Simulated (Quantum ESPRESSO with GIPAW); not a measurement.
# Why Cs(2) and Cs(1) differ in the NMR of Cs₂Se

Cs₂Se (space group P6₃/mmc, No. 194). The magnetic shielding tensors come from a GIPAW calculation (PBEsol, Quantum ESPRESSO), after the atoms had been relaxed in the given cell. The method adds up four parts: the currents of the core electrons, of the valence electrons as smooth waves, and two corrections for what these waves miss close to the nucleus, one diamagnetic and one paramagnetic.

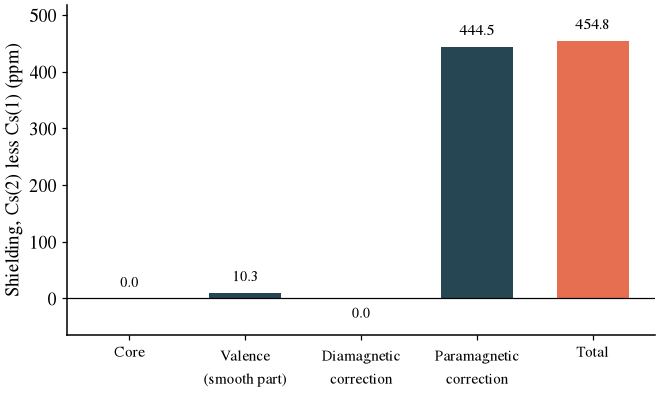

| site | neighbours | core | valence | diamagnetic corr. | paramagnetic corr. | shielding (ppm) |
| --- | --- | --- | --- | --- | --- | --- |
| Cs(1) | five Se at 3.50 to 4.11 Å | 5983.2 | 79.5 | −22.6 | −1171.0 | 4869.1 |
| Cs(2) | six Se at 4.06 Å | 5983.2 | 89.9 | −22.6 | −726.5 | 5323.9 |

Cs(2) is shielded by 454.8 ppm more than Cs(1). Most of this, 444.5 ppm, comes from the paramagnetic correction. The core, though it shields strongly, is taken from the free atom and drops out of the difference. The paramagnetic part depends on how easily the field mixes filled with empty states around the atom, which is where neighbours and bonds tell. The structure is taken as given: this run doesn't tell whether it is the form that the compound takes at room conditions.

Measured cost of this study's runs, whether or not they are used above (PBEsol, Cs2Se, 6 atoms, k-mesh 5×5×4, cutoff 65 Ry), all on 4 MPI ranks of Intel Xeon Platinum 8375C at 2.90GHz (Ice Lake), shared host:

| program | run | wall time |
| --- | --- | --- |
| Quantum ESPRESSO's pw.x | SCF | 62 s |
| Quantum ESPRESSO's gipaw.x | NMR shieldings | 20 min |

Each time is that of one step. Some steps read the files of earlier runs, which need not all be listed here.

[This study's Quantum ESPRESSO runs used a patched development version (8.0dev).]
